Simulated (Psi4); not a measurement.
**C2H5N (N-methylmethanimine) at revPBE/aug-cc-pVDZ**

What is the vertical electron affinity of C2H5N (N-methylmethanimine) at revPBE/aug-cc-pVDZ? 

Program for the calculation: Psi4 1.11.

**Experimental background.**

NIST CCCBDB quotes, for the gas: dipole moment 1.53 D.

How close the calculation comes is told below.

## (1) The molecule

C2H5N: 8 atoms, total charge 0, spin state singlet. As SMILES, `C=NC`. The shape is that of a PBE0-D4/def2-TZVP optimisation.

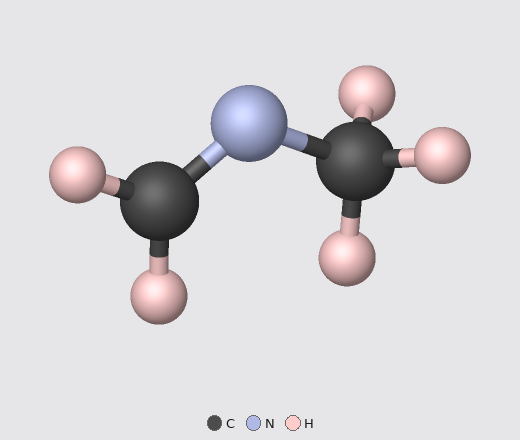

Viewed from a chosen angle; carbon dark grey, nitrogen light blue, hydrogen pink.

## (2) Energy and gradient at revPBE/aug-cc-pVDZ

c2h5n.xyz reads:

```xyz
8
C2H5N
C     -0.710300     0.748600    -0.789300
N      0.446000     0.313400    -0.558400
C      0.623700    -0.564000     0.568100
H     -1.585200     0.492200    -0.173900
H     -0.872600     1.413800    -1.636900
H     -0.302900    -0.759200     1.127700
H      1.036200    -1.514100     0.218000
H      1.365100    -0.130600     1.244700
```

job.py reads:

```python
import psi4

psi4.set_memory('1600 MB')
psi4.set_num_threads(1)
psi4.core.set_output_file('run.log', False)

with open('c2h5n.xyz') as f:
    atoms = ''.join(f.readlines()[2:])
m = psi4.geometry('0 1\n' + atoms + 'symmetry c1\nno_reorient\nno_com')

options = {'puream': True, 'e_convergence': 1e-09, 'd_convergence': 1e-08, 'scf_type': 'pk', 'dft_radial_points': 99, 'dft_spherical_points': 590}
psi4.set_options(options)

e_tot, wfn = psi4.gradient('revpbe/aug-cc-pVDZ', return_wfn=True)
psi4.oeprop(wfn, 'MAYER_INDICES', 'QUADRUPOLE', 'LOWDIN_CHARGES', title='REVPBE')
print('gradient / Eh bohr^-1')
print(e_tot.np.round(6))
print(f'energy = {wfn.energy():.10f} Eh')
```

Command:

```
$ python job.py
```

run.log:

```text
[...]
  Running in c1 symmetry.
[...]
  Nuclear repulsion =   72.513254301366899
[...]
  Multiplicity = 1
[...]
  Nalpha       = 12
  Nbeta        = 12
[...]
    Number of basis functions: 114
[...]
   @RKS iter   1:  -133.49098495303815   -1.63925e-01   7.67605e-03 DIIS/ADIIS
[...]
   @RKS iter  12:  -133.91821182887244   -3.24007e-12   2.45853e-09 DIIS
[...]
    Orbital Energies [Eh]
    ---------------------
    Doubly Occupied:
       1A    -14.016209     2A     -9.942523     3A     -9.927703
       4A     -0.851595     5A     -0.649843     6A     -0.525942
       7A     -0.430858     8A     -0.413257     9A     -0.391505
      10A     -0.334800    11A     -0.275091    12A     -0.215582
[...]
  @RKS Final Energy:  -133.91821182887244
   => Energetics <=
    Nuclear Repulsion Energy =             72.5132543013668993
    One-Electron Energy =                -322.7963532315488351
    Two-Electron Energy =                 135.9142313168983378
    DFT Exchange-Correlation Energy =     -19.5493442155888424
    Empirical Dispersion Energy =           0.0000000000000000
    VV10 Nonlocal Energy =                  0.0000000000000000
    Total Energy =                       -133.9182118288724439
[...]
  -Total Gradient:
     Atom            X                  Y                   Z
    ------   -----------------  -----------------  -----------------
       1        0.021003794112    -0.008781075188     0.005326671317
       2       -0.028695354212     0.003836541270     0.003760168380
       3       -0.000508979287     0.002266864219    -0.002958864372
       4        0.008857145213     0.001884163154    -0.005276608644
       5        0.001891165911    -0.006068316603     0.007575634565
       6        0.007906807957     0.002156974560    -0.005400613079
       7       -0.003863022772     0.008156097794     0.002781843449
       8       -0.006590779326    -0.003452403259    -0.005806893103
[...]
 Multipole Moments:
 ------------------------------------------------------------------------------------
     Multipole            Electronic (a.u.)      Nuclear  (a.u.)        Total (a.u.)
 ------------------------------------------------------------------------------------
 L = 1.  Multiply by 2.5417464519 to convert [e a0] to [Debye]
 Dipole X            :         -4.6721531            4.2386557           -0.4334974
 Dipole Y            :         -5.4304823            5.2978472           -0.1326351
 Dipole Z            :          8.7318579           -8.4213755            0.3104824
 Magnitude           :                                                    0.5494646
 L = 2.  Multiply by 1.3450342976 to convert [e a0^2] to [Debye ang]
 Quadrupole XX       :        -61.3438452           46.6267698          -14.7170755
 Quadrupole XY       :         26.8451579          -28.0460633           -1.2009054
[...]
```

On the terminal:

```text
gradient / Eh bohr^-1
[[ 0.021004 -0.008781  0.005327]
 [-0.028695  0.003837  0.00376 ]
 [-0.000509  0.002267 -0.002959]
 [ 0.008857  0.001884 -0.005277]
 [ 0.001891 -0.006068  0.007576]
 [ 0.007907  0.002157 -0.005401]
 [-0.003863  0.008156  0.002782]
 [-0.006591 -0.003452 -0.005807]]
energy = -133.9182118289 Eh
```

Wall time 41 s (1 thread of AMD EPYC 7B13 (Zen 3), shared host); peak memory 0.69 GiB.

## (3) The doublet anion

job.dat reads:

```
memory 1.6 GB

molecule geom {
  -1 2
  C     -1.34227247     1.41464898    -1.49156083
  N      0.84281785     0.59224017    -1.05522307
  C      1.17862218    -1.06580553     1.07355341
  H     -2.99559385     0.93012320    -0.32862337
  H     -1.64897502     2.67169479    -3.09329269
  H     -0.57239804    -1.43468007     2.13104415
  H      1.95813421    -2.86123433     0.41196030
  H      2.57966513    -0.24679823     2.35214211
  units bohr
  symmetry c1
}

set globals {
  basis aug-cc-pVDZ
  reference uks
  puream true
  e_convergence 1e-09
  d_convergence 1e-08
  scf_type pk
  dft_radial_points 99
  dft_spherical_points 590
  maxiter 200
}

energy_value, wavefunction = gradient('revpbe', return_wfn=True)
print_variables()
```

Command:

```
$ psi4 -i job.dat -o job.out -n 1
```

job.out, shortened:

```text
[...]
  Running in c1 symmetry.
[...]
  Nuclear repulsion =   72.513254339287073
[...]
  Multiplicity = 2
[...]
  Nalpha       = 13
  Nbeta        = 12
[...]
    Number of basis functions: 114
[...]
   @UKS iter   1:  -133.05615460407481    2.70905e-01   1.01446e-02 ADIIS/DIIS
[...]
   @UKS iter  19:  -133.89845373044810   -5.31486e-12   2.82625e-09 DIIS
[...]
   @S^2 Observed:                7.500937175E-01
[...]
  @UKS Final Energy:  -133.89845373044810
   => Energetics <=
    Nuclear Repulsion Energy =             72.5132543392870730
    One-Electron Energy =                -325.7803356295861477
    Two-Electron Energy =                 138.9947170110261823
    DFT Exchange-Correlation Energy =     -19.6260894511752042
    Empirical Dispersion Energy =           0.0000000000000000
    VV10 Nonlocal Energy =                  0.0000000000000000
    Total Energy =                       -133.8984537304480966
[...]
 Multipole Moments:
 ------------------------------------------------------------------------------------
     Multipole            Electronic (a.u.)      Nuclear  (a.u.)        Total (a.u.)
 ------------------------------------------------------------------------------------
 L = 1.  Multiply by 2.5417464519 to convert [e a0] to [Debye]
 Dipole X            :          1.5792016           -0.8654080            0.7137936
 Dipole Y            :          1.2880880           -1.1317762            0.1563118
 Dipole Z            :         -2.2026252            1.7868560           -0.4157692
 Magnitude           :                                                    0.8407132
[...]
  -Total Gradient:
     Atom            X                  Y                   Z
    ------   -----------------  -----------------  -----------------
       1        0.021319091152    -0.007440265318     0.003413882264
       2       -0.029650995953     0.003657824438     0.004270004720
       3        0.001221520590     0.001395363820    -0.002355068095
       4        0.008687668702     0.001342694721    -0.004495037889
       5        0.003229010355    -0.007761322143     0.009463133404
       6        0.007212242155     0.002497593658    -0.005630964117
       7       -0.004417603435     0.009912456986     0.002667334749
       8       -0.007600456567    -0.003605763189    -0.007331509102
[...]
```

Run time: 79 s. Hardware: 1 thread of AMD EPYC 7B13 (Zen 3), shared host; peak memory 0.7 GiB.

## (4) Results

Level: revPBE/aug-cc-pVDZ.

```
                                         quantity          value
                      singlet C2H5N: total energy  -133.91821 Eh
                     singlet C2H5N: dipole moment         1.40 D
                       singlet C2H5N: HOMO energy       -5.87 eV
                       singlet C2H5N: LUMO energy       -1.44 eV
                     singlet C2H5N: HOMO–LUMO gap        4.43 eV
          singlet C2H5N: largest force on an atom     1.501 eV/Å
                      doublet anion: total energy  -133.89845 Eh
doublet anion: HOMO energy (highest over α and β)        1.60 eV
 doublet anion: LUMO energy (lowest over α and β)        1.83 eV
                              doublet anion: ⟨S²⟩          0.750
          doublet anion: largest force on an atom     1.552 eV/Å
vertical electron affinity (to the doublet anion)      -0.538 eV
```

The anion lies 0.54 eV (51.9 kJ/mol) above the neutral: the electron isn't bound at this level, and such a value depends on the basis. The largest force (singlet C2H5N) is 1.50 eV/Å: the shape isn't a stationary point for this species at this level. At revPBE/aug-cc-pVDZ: The measured dipole moment is 1.53 D (NIST CCCBDB); the computed value is 0.13 D (9 %) too low. The HOMO (doublet anion) lies at positive energy, 1.60 eV, as semi-local functionals often give for anions; only total energies tell whether the electron is bound.
